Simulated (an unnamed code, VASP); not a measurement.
# InSe: VASP beside the unnamed code

One calculation is typed for both programs; each brings its own data sets and cutoff. How far apart do they land? The cell comes out of the VASP series on this material, whose earlier steps may have relaxed, scaled or displaced it; both programs get it as it stands.

Method: plane waves, with VASP 6.6.1 beside it; relaxation of cell and atoms at PBEsol and relaxation of cell and atoms at PBE, in the unnamed code.

## Step 1: The structure

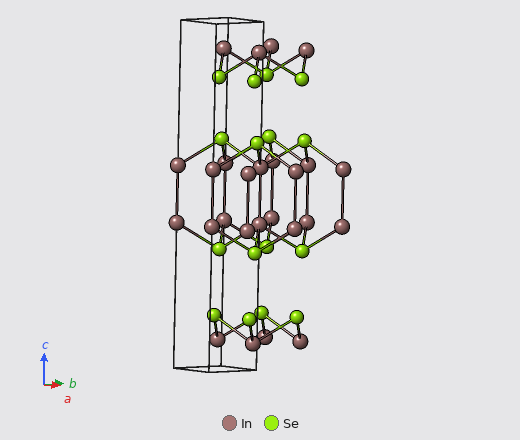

The starting structure, seen slightly off an axis (indium brown, selenium green). 2×2×1 cells are drawn. Some periodic images of atoms are drawn too.

## Step 2: unnamed code: relaxation of cell and atoms, PBEsol

The unnamed code runs on its default PAW (the set named soft_2) files.

The relaxed volume is the usual yardstick between codes: its relative difference is about their pressure difference at one cell divided by the bulk modulus.

The input, input.yaml:

```yaml
crystal:
  lattice:
    - [4.0122299081, 0.0, 0.0]
    - [-2.0061149541, 3.4746930263, 0.0]
    - [0.0, 0.0, 16.8531916683]
  atoms:
    - { symbol: In, position: [0.3333333333, 0.6666666667, 0.0823725268] }
    - { symbol: In, position: [0.3333333333, 0.6666666667, 0.9176274732] }
    - { symbol: In, position: [0.0, 0.0, 0.4176347948] }
    - { symbol: In, position: [0.0, 0.0, 0.5823652052] }
    - { symbol: Se, position: [0.3333333333, 0.6666666667, 0.3418245714] }
    - { symbol: Se, position: [0.3333333333, 0.6666666667, 0.6581754286] }
    - { symbol: Se, position: [0.6666666667, 0.3333333333, 0.1582028193] }
    - { symbol: Se, position: [0.6666666667, 0.3333333333, 0.8417971807] }
hamiltonian:
  xc: pbesol
  pseudopotentials: { kind: paw }
kpoints:
  mp_grid: { grid: [6, 6, 2] }
scf:
  occupations: { method: gaussian, width: 0.03 }
relax:
  f_tol: 0.01
  max_steps: 60
  cell: { stress_tol: 0.05 }
output:
  forces: true
  stress: true
```

Command:

```sh
$ dft run input.yaml --threads 4 --pin off --max-ram 9216MiB --backend cpu --events-out ev --progress --plain --runs-dir out
```

Numbers of over 12 decimals in the logs are rounded to 6 here.

Output:

```text
Engine: dft, aarch64-unknown-linux-gnu
Pseudopotentials: kind: paw
Pseudopotential: In, paw, valence charge 13, recommended cutoff 420 eV (normal), In.paw
Pseudopotential: Se, paw, valence charge 16, recommended cutoff 420 eV (normal), Se.paw
Functional definition: PBEsol
  exchange = pbesol_x
  correlation = pbesol_c
Crystal: 8 atoms, lattice volume = 234.955 Å³
Basis set: ecut = 420 eV, 4629 PW (Γ), exchange–correlation on 54×54×240 points (8 copies of the dense FFT grid, shifted against one another)
Bands: 70, of which v1, the nominal top of the filled ones, is band 58 counted from 1 (57 counted from 0)
Symmetry: 12 space group operations
Space group: P-6m2 (ITA 187), of the structure as read, at distance tolerance 6.2e-5 Å
k-points: 14 of 72 (time reversal used)
Non-local potential: In, projectors of the file, l = 0: 2, l = 1: 2, l = 2: 2, l = 3: 2
Non-local potential: Se, projectors of the file, l = 0: 2, l = 1: 2, l = 2: 3, l = 3: 1
PAW form: soft (Blöchl's): semilocal exchange-correlation on the pseudo side does not see the compensation charge
PAW frozen core: In, regenerated for the run's functional, and the local potential with it (the file was generated under x = pbe(κ = 0.804, μ = 0.219515), c = pbe(β = 0.066725))
PAW frozen core: Se, regenerated for the run's functional, and the local potential with it (the file was generated under x = pbe(κ = 0.804, μ = 0.219515), c = pbe(β = 0.066725))
PAW one-centre angular grid: In, 590 points (default); XC on 64 Gauss nodes
PAW one-centre angular grid: Se, 590 points (default); XC on 64 Gauss nodes
Initial density: superposition of atomic densities (neutral atoms: chi_scale 0, normalization atom), corrected by the library's trained network
Initial wavefunctions: pseudopotential atomic-orbital guess
Functional: x = pbesol(κ = 0.804, μ = 0.123457), c = pbesol(β = 0.046)
SCF iter   1: F=—  HF=-43802.326915 eV  |F-HF|=—  |Δ(HF+E_count)|=         —  Δρ=4.20e-3  dr2=8.63e-2  ethr=1.77e-3  ⟨swp⟩=6.1  Hψ=3888  notcnv=0  defer=6
preconditioner: auto → Resta (q_TF=auto, 2.426 Å⁻¹)  ε∞=3.3  [insulator: Δε(μ)=0.340 eV  Ē_g=13.850 eV  σ=0.030 eV  W_gap=1.00  n_scr=66 (ndim 8)  ℏωp=21.1 eV  f_vac=0.089  D(μ)=0.00/eV (n_scr^D=0)  ε∞_Penn≈3.3]
SCF iter   2: F=—  HF=-43802.307122 eV  |F-HF|=—  |Δ(HF+E_count)|=   1.98e-2  Δρ=1.40e-3  dr2=5.05e-3  ethr=7.44e-5  ⟨swp⟩=2.8  Hψ=1451  notcnv=0  defer=104
SCF iter   3: F=—  HF=-43802.306508 eV  |F-HF|=—  |Δ(HF+E_count)|=   6.14e-4  Δρ=6.22e-4  dr2=1.13e-3  ethr=4.35e-6  ⟨swp⟩=2.1  Hψ=1361  notcnv=0  defer=104
SCF iter   4: F=—  HF=-43802.306649 eV  |F-HF|=—  |Δ(HF+E_count)|=   1.41e-4  Δρ=1.77e-4  dr2=9.72e-5  ethr=9.71e-7  ⟨swp⟩=2.0  Hψ=1081  notcnv=0  defer=104
SCF iter   5: F=—  HF=-43802.306743 eV  |F-HF|=—  |Δ(HF+E_count)|=   9.44e-5  Δρ=4.23e-5  dr2=4.88e-6  ethr=8.38e-8  ⟨swp⟩=2.1  Hψ=1163  notcnv=0  defer=104
SCF iter   6: F=—  HF=-43802.306749 eV  |F-HF|=—  |Δ(HF+E_count)|=   5.94e-6  Δρ=1.22e-5  dr2=9.03e-7  ethr=4.21e-9  ⟨swp⟩=2.0  Hψ=1642  notcnv=0  defer=104
SCF iter   7: F=—  HF=-43802.306750 eV  |F-HF|=—  |Δ(HF+E_count)|=   9.61e-8  Δρ=5.19e-6  dr2=1.54e-7  ethr=7.79e-10  ⟨swp⟩=2.0  Hψ=1688  notcnv=0  defer=104
SCF iter   8: F=-43802.306750 eV  HF=-43802.306750 eV  |F-HF|=1.37e-8  |Δ(HF+E_count)|=   6.93e-8  Δρ=1.74e-6  dr2=1.00e-8  ethr=8.62e-11  ⟨swp⟩=4.0  Hψ=2920  notcnv=0
SCF 1 converged in 8 iterations: F = -43802.306750 eV  dr2 = 1.00e-8
  greatest PAW one-centre occupation: 1.000 electrons in one spin orbital (limit 2), on the Se atom at site 4 (counted from 0), in its partial waves of l = 2
relax step   1: F+E_penalty+E_count = -43802.30674961 eV  Δ(F+E_penalty+E_count) = +0.000e0 eV  max|allowed force component| = 1.964e-2 eV/Å  Δτ_max = 0.0000 Å  P = -0.081 GPa  Ω = 234.955 Å³  (8 SCF iters, dr2 threshold 1.00e-7 eV, accepted)
[...]
relax step   2: F+E_penalty+E_count = -43802.30671833 eV  Δ(F+E_penalty+E_count) = +3.128e-5 eV  max|allowed force component| = 2.626e-2 eV/Å  Δτ_max = 0.0062 Å  P = +0.074 GPa  Ω = 234.777 Å³  energy of the carried Pulay correction = +3.088e-5 eV  (6 SCF iters, dr2 threshold 2.41e-8 eV, rejected (line search))
[...]
relax step   3: F+E_penalty+E_count = -43802.30691560 eV  Δ(F+E_penalty+E_count) = -1.660e-4 eV  max|allowed force component| = 2.111e-3 eV/Å  Δτ_max = 0.0017 Å  P = +0.001 GPa  Ω = 234.741 Å³  energy of the carried Pulay correction = +3.716e-5 eV  (8 SCF iters, accepted)
[...]
relax step   4: F+E_penalty+E_count = -43802.30688484 eV  Δ(F+E_penalty+E_count) = +3.076e-5 eV  max|allowed force component| = 2.114e-3 eV/Å  Δτ_max = 0.0000 Å  P = +0.001 GPa  Ω = 234.741 Å³  stress off target by 1.81e-3 GPa  SCF on the basis re-selected at this cell (its energy is not comparable with the rows above)  (3 SCF iters)
basis re-selected at this cell: Δ(F+E_penalty+E_count) = +3.076e-5 eV, ΔP = +0.000 GPa vs the last step (what re-selecting the basis moved, of the pressure what is left beyond the Pulay correction that the steps carried, after the strain that the cell walked since its last selection, with what the two solves' SCF thresholds leave and, on support functions, any second-order correction that the steps lacked; it is no m [...]
SCF converged after 3 iterations
Free energy (F): -43802.306885 eV
Harris-Foulkes:  -43802.306885 eV  (|F-HF|=1.46e-11)
Internal energy: -43802.306885 eV  (E = F + TS)
E sigma→0 (E₀):  -43802.306885 eV
Fermi energy:    7.265181 eV
--- Per-component energies (eV) ---
  E_band       = -1846.788894
  E_kinetic    = 1446.258666
  E_local      = -15854.722535  (includes V_loc(G=0)·N_el)
  E_nonlocal   = -896.892630
  E_hartree    = 7294.802897
  E_xc         = -1265.793532
  E_vxc        = -789.982077  (∫ρ·V_xc dr)
  E_paw        = -23808.212691  (= ΣΔE_a)
  E_vpaw       = -341.054060  (= ΣTr[D̂ρ^β])
  E_aug_tail   = -0.002312  (compensation charges beyond the density's cutoff)
  E_ewald      = -10722.722159
  E_core_change = 4.977412  (= ΣΔE_core)
  E_smearing   = -0.000000  (= −TS)
  E_closure    = 0.000000  (closes the sum)
  Σ components = -43802.306885   (vs F -43802.306885, Δ=0.00e0)
--- Forces (eV/Å), atoms counted from 1 ---
  atom   1  In    -0.00000000     0.00000000    -0.00211428
  atom   2  In    -0.00000000     0.00000000     0.00211428
  atom   3  In     0.00000000    -0.00000000     0.00028199
  atom   4  In     0.00000000    -0.00000000    -0.00028199
  atom   5  Se    -0.00000000     0.00000000     0.00011320
  atom   6  Se    -0.00000000     0.00000000    -0.00011320
  atom   7  Se    -0.00000000     0.00000000    -0.00008150
  atom   8  Se    -0.00000000     0.00000000     0.00008150
  max |Σ_I F_I| component: 1.85e-17 eV/Å
--- Stress (GPa, compression-positive) ---
        0.001807       0.000000      -0.000000
        0.000000       0.001807      -0.000000
       -0.000000      -0.000000      -0.001543
  P = ⅓ Tr σ = 0.0007 GPa (0.007 kbar)
--- Relaxed structure (3 steps of the walk, 2 accepted, 1 SCFs on fresh bases) ---
  F+E_penalty+E_count = -43802.30688484 eV   max|allowed force component| = 2.114e-3 eV/Å   (the final SCF, on the basis selected at the relaxed cell)
  cell:  # Å, volume = 234.7405 Å³
    - [4.010585, 2.885561708277638e-11, 0.0]
    - [-2.005292, 3.473268, 0.0]
    - [0.0, 0.0, 16.851635]
  atoms:
    - { symbol: In, position: [0.333333, 0.666667, 0.082388] }
    - { symbol: In, position: [0.333333, 0.666667, 0.917612] }
    - { symbol: In, position: [-1.8503717076008884e-17, -3.238150488543893e-17, 0.417617] }
    - { symbol: In, position: [-1.8503717076008884e-17, -3.238150488543893e-17, 0.582383] }
    - { symbol: Se, position: [0.333333, 0.666667, 0.341913] }
    - { symbol: Se, position: [0.333333, 0.666667, 0.658087] }
    - { symbol: Se, position: [0.666667, 0.333333, 0.158101] }
    - { symbol: Se, position: [0.666667, 0.333333, 0.841899] }
```

Elapsed: 17 s, on 4 threads of Arm Neoverse V1, shared host; peak memory 0.72 GiB; 65 s of CPU time.

## Step 3: VASP: relaxation of cell and atoms, PBEsol

The same cell, functional, mesh and smearing now go to VASP, with its own data sets and cutoff.

Lines of VASP's logs that name or quote its potential files are left out.

The input, INCAR:

```
SYSTEM = InSe
PREC = Accurate
ENCUT = 450
EDIFF = 1E-07
NELM = 100
ISMEAR = 0
SIGMA = 0.03
LREAL = .FALSE.
ALGO = Normal
GGA = PS
NBANDS = 47
LORBIT = 11
LWAVE = .FALSE.
LCHARG = .FALSE.
KPAR = 4
IBRION = 2
NSW = 50
ISIF = 3
EDIFFG = -0.002
```

The input, POSCAR:

```
InSe
1.0
    4.0122299081      0.0000000000      0.0000000000
   -2.0061149541      3.4746930263      0.0000000000
    0.0000000000      0.0000000000     16.8531916683
In Se
4 4
Direct
    0.3333333333      0.6666666667      0.0823725268
    0.3333333333      0.6666666667      0.9176274732
    0.0000000000      0.0000000000      0.4176347948
    0.0000000000      0.0000000000      0.5823652052
    0.3333333333      0.6666666667      0.3418245714
    0.3333333333      0.6666666667      0.6581754286
    0.6666666667      0.3333333333      0.1582028193
    0.6666666667      0.3333333333      0.8417971807
```

The input, KPOINTS:

```
Automatic mesh
0
Gamma
6 6 2
0 0 0
```

The projector-augmented-wave data sets are In_d and Se (PBE family, release 64).

Command:

```sh
$ mpirun -np 4 vasp_std
```

Output:

```text
[banner, memory and clock lines left out]
running    4 mpi-ranks, on    1 nodes
 distrk:  each k-point on    1 cores,    4 groups
 distr:  one band on    1 cores,    1 groups

 POSCAR found type information on POSCAR InSe
 POSCAR found :  2 types and       8 ions
|                                                                             |
|               ----> ADVICE to this user running VASP <----                  |
|                                                                             |
|     You enforced a specific xc type in the INCAR file but a different       |
|     [... a line on the potential file left out ...]
|     I HOPE YOU KNOW WHAT YOU ARE DOING!                                     |
|                                                                             |

 LDA part: xc-table for (Slater+PW92), standard interpolation
 POSCAR, INCAR and KPOINTS ok, starting setup
 FFT: planning ... GRIDC
 FFT: planning ... GRID_SOFT
 FFT: planning ... GRID
 WAVECAR not read
 entering main loop
       N       E                     dE             d eps       ncg     rms          rms(c)
DAV:   1     0.745952228039E+03    0.74595E+03   -0.31390E+04  1316   0.163E+03
DAV:   2     0.802092448946E+02   -0.66574E+03   -0.64731E+03  1316   0.445E+02
DAV:   3    -0.251192912807E+02   -0.10533E+03   -0.10200E+03  1591   0.190E+02
DAV:   4    -0.318587512817E+02   -0.67395E+01   -0.66910E+01  1584   0.477E+01
DAV:   5    -0.321079459406E+02   -0.24919E+00   -0.24906E+00  1614   0.915E+00    0.992E+00
DAV:   6    -0.312391359699E+02    0.86881E+00   -0.14689E+00  1769   0.170E+01    0.562E+00
DAV:   7    -0.311848944652E+02    0.54242E-01   -0.90475E-01  1932   0.596E+00    0.133E+00
DAV:   8    -0.311763218696E+02    0.85726E-02   -0.99695E-02  1937   0.316E+00    0.975E-01
DAV:   9    -0.311767897784E+02   -0.46791E-03   -0.15855E-02  1540   0.506E-01    0.383E-01
DAV:  10    -0.311766697490E+02    0.12003E-03   -0.16695E-03  2145   0.416E-01    0.189E-01
DAV:  11    -0.311768389695E+02   -0.16922E-03   -0.70144E-04  1738   0.167E-01    0.527E-02
DAV:  12    -0.311768264755E+02    0.12494E-04   -0.69216E-05  1993   0.664E-02    0.287E-02
DAV:  13    -0.311768333483E+02   -0.68729E-05   -0.16269E-05  1864   0.206E-02    0.912E-03
DAV:  14    -0.311768334125E+02   -0.64158E-07   -0.27094E-06  1753   0.188E-02    0.266E-03
DAV:  15    -0.311768334652E+02   -0.52708E-07   -0.45915E-07  1369   0.305E-03
   1 F= -.31176833E+02 E0= -.31176833E+02  d E =-.311768E+02
 curvature:   0.00 expect dE= 0.000E+00 dE for cont linesearch  0.000E+00
 trial: gam= 0.00000 g(F)=  0.144E-05 g(S)=  0.322E-05 ort = 0.000E+00 (trialstep = 0.100E+01)
 search vector abs. value=  0.465E-05
 bond charge predicted
       N       E                     dE             d eps       ncg     rms          rms(c)
DAV:   1    -0.311768674351E+02   -0.34023E-04   -0.11287E-03  1825   0.350E-01    0.389E-02
DAV:   2    -0.311768427432E+02    0.24692E-04   -0.89797E-05  1752   0.116E-01    0.134E-02
DAV:   3    -0.311768376624E+02    0.50809E-05   -0.15986E-05  1888   0.440E-02    0.666E-03
DAV:   4    -0.311768368800E+02    0.78235E-06   -0.13697E-06  1609   0.655E-03    0.372E-03
DAV:   5    -0.311768361504E+02    0.72965E-06   -0.21328E-07  1072   0.677E-03    0.724E-04
DAV:   6    -0.311768360109E+02    0.13946E-06   -0.13781E-07   978   0.275E-03    0.462E-04
DAV:   7    -0.311768360015E+02    0.94115E-08   -0.27932E-08   924   0.129E-03
   2 F= -.31176836E+02 E0= -.31176836E+02  d E =-.253630E-05
 trial-energy change:   -0.000003  1 .order   -0.000002   -0.000005    0.000000
 step:   0.9866(harm=  0.9866)  dis= 0.00014  next Energy=   -31.176836 (dE=-0.229E-05)
 reached required accuracy - stopping structural energy minimisation
```

From OUTCAR (step 3):

```text
ion  position               nearest neighbor table
   1  0.333  0.667  0.082-   7 2.65   7 2.65   7 2.65   2 2.78
   2  0.333  0.667  0.918-   8 2.65   8 2.65   8 2.65   1 2.78
   3  0.000  0.000  0.418-   5 2.65   5 2.65   5 2.65   4 2.78
   4  0.000  0.000  0.582-   6 2.65   6 2.65   6 2.65   3 2.78
   5  0.333  0.667  0.342-   3 2.65   3 2.65   3 2.65
   6  0.333  0.667  0.658-   4 2.65   4 2.65   4 2.65
   7  0.667  0.333  0.158-   1 2.65   1 2.65   1 2.65
   8  0.667  0.333  0.842-   2 2.65   2 2.65   2 2.65

  LATTYP: Found a hexagonal cell.
 ALAT       =     4.0122299081
 C/A-ratio  =     4.2004551220

 Subroutine GETGRP returns: Found 12 space group operations
 (whereof 12 operations were pure point group operations)

The static configuration has the point symmetry D_3h.

 Found     14 irreducible k-points:

   k-points           NKPTS =     14   k-points in BZ     NKDIM =     14   number of bands    NBANDS=     47

   dimension x,y,z NGX =    28 NGY =   28 NGZ =  120
   dimension x,y,z NGXF=    56 NGYF=   56 NGZF=  240

   ENCUT  =  450.0 eV  33.07 Ry    5.75 a.u.   6.94  6.94 29.15*2*pi/ulx,y,z

   NELECT =      76.0000    total number of electrons

 k-points in reciprocal lattice and weights: Automatic mesh
   0.00000000  0.00000000  0.00000000       0.014
   0.16666667  0.00000000  0.00000000       0.083
   0.33333333  0.00000000  0.00000000       0.083
   0.50000000  0.00000000  0.00000000       0.042
   0.16666667  0.16666667  0.00000000       0.083
   0.33333333  0.16666667  0.00000000       0.167
   0.33333333  0.33333333  0.00000000       0.028
   0.00000000  0.00000000  0.50000000       0.014
   0.16666667  0.00000000  0.50000000       0.083
[...]
0.33333333  0.16666667  0.50000000       0.167
   0.33333333  0.33333333  0.50000000       0.028

 average (electrostatic) potential at core
       1 -97.0716       2 -97.0716       3 -97.0658       4 -97.0658       5 -54.0829
       6 -54.0829       7 -54.0851       8 -54.0851

 E-fermi :   4.0552

 k-point     1 :       0.0000    0.0000    0.0000
  band No.  band energies     occupation
    ...
     34       2.7193      2.00000
     35       2.7193      2.00000
     36       2.8007      2.00000
     37       2.8007      2.00000
     38       3.9164      2.00000
     39       4.2550      0.00000
     40       5.5369      0.00000
     41       5.9082      0.00000
     42       5.9734      0.00000
     43       8.1281      0.00000
    ...

 k-point     2 :       0.1667    0.0000    0.0000
  band No.  band energies     occupation
    ...
     34       2.3239      2.00000
     35       2.4291      2.00000
     36       2.5495      2.00000
     37       2.8095      2.00000
     38       3.6830      2.00000
     39       5.5093      0.00000
     40       6.0092      0.00000
     41       6.5384      0.00000
     42       6.6762      0.00000
     43       7.5407      0.00000
    ...

 k-point     3 :       0.3333    0.0000    0.0000
  band No.  band energies     occupation
    ...
     34       1.9176      2.00000
     35       1.9348      2.00000
     36       2.0957      2.00000
     37       2.6451      2.00000
     38       2.9184      2.00000
     39       5.3339      0.00000
     40       5.5378      0.00000
     41       5.9456      0.00000
     42       5.9535      0.00000
     43       7.6147      0.00000
    ...

  Total       -0.0032592     -0.0032592     -0.0007536      0.0000000      0.0000000     -0.0000000
  in kB       -0.0222200     -0.0222200     -0.0051380      0.0000000      0.0000000     -0.0000000
  external PRESSURE =      -0.0165260 kB  Pullay stress =       0.0000000 kB

  energy-cutoff  :      450.00
  volume of cell :      235.00
      direct lattice vectors                 reciprocal lattice vectors
     4.012398782 -0.000000000  0.000000000     0.249227471  0.143891547 -0.000000000
    -2.006199391  3.474839276 -0.000000000     0.000000000  0.287783095 -0.000000000
     0.000000000  0.000000000 16.855313718     0.000000000  0.000000000  0.059328472

 POSITION                                       TOTAL-FORCE (eV/Angst)
 -----------------------------------------------------------------------------------
     -0.00000      2.31656      1.38845         0.000000      0.000000      0.000131
     -0.00000      2.31656     15.46686         0.000000     -0.000000     -0.000131
      4.01240     -0.00000      7.03922        -0.000000      0.000000     -0.000915
      4.01240     -0.00000      9.81609        -0.000000     -0.000000      0.000915
     -0.00000      2.31656      5.76146        -0.000000      0.000000     -0.000571
     -0.00000      2.31656     11.09385         0.000000     -0.000000      0.000571
      2.00620      1.15828      2.66661        -0.000000      0.000000     -0.000829
      2.00620      1.15828     14.18871         0.000000      0.000000      0.000829
 -----------------------------------------------------------------------------------
    total drift:                                0.000001     -0.000001     -0.000000

  FREE ENERGIE OF THE ION-ELECTRON SYSTEM (eV)
  ---------------------------------------------------
  free  energy   TOTEN  =       -31.1768360015 eV

  energy  without entropy=      -31.1768360015  energy(sigma->0) =      -31.17683600

 reached required accuracy - stopping structural energy minimisation

 total charge
# of ion       s       p       d       tot
------------------------------------------
    1        0.858   0.674   9.885  11.416
    2        0.858   0.674   9.885  11.416
    3        0.859   0.675   9.885  11.418
    4        0.859   0.675   9.885  11.418
    5        1.474   2.323   0.023   3.820
    6        1.474   2.323   0.023   3.820
    7        1.475   2.323   0.023   3.820
    8        1.475   2.323   0.023   3.820
--------------------------------------------------
tot          9.331  11.988  39.631  60.950

[... 3 further parts left out ...]
```

CONTCAR:

```
InSe
   1.00000000000000
     4.0123987822338849   -0.0000000000000024    0.0000000000000000
    -2.0061993911669465    3.4748392755899955   -0.0000000000000000
     0.0000000000000000    0.0000000000000000   16.8553137179390298
  In              Se
     4     4
Direct
     0.3333333332999970    0.6666666667000030    0.0823747415763295
     0.3333333332999970    0.6666666667000030    0.9176252584236705
     1.0000000000000000    0.0000000000000000    0.4176262786241329
     1.0000000000000000    0.0000000000000000    0.5823737213758671
     0.3333333332999970    0.6666666667000030    0.3418185795884563
     0.3333333332999970    0.6666666667000030    0.6581814204115437
     0.6666666667000030    0.3333333332999970    0.1582057436446688
     0.6666666667000030    0.3333333332999970    0.8417942563553312
```

(Part 1 of 2 ends here.)

[Lines on the potential files, build, host, timing and source positions are cut from VASP's logs without a mark.]

[Logs are printed without paths, hosts, clocks, repeated set-up lines and the standing remarks that a program may print on its own settings, such as how far it seeks lower states.]

[Hosts, paths, dates, database ids (printed as entryN), source tags and the programs' standing remarks are cut or masked in the printed files.]
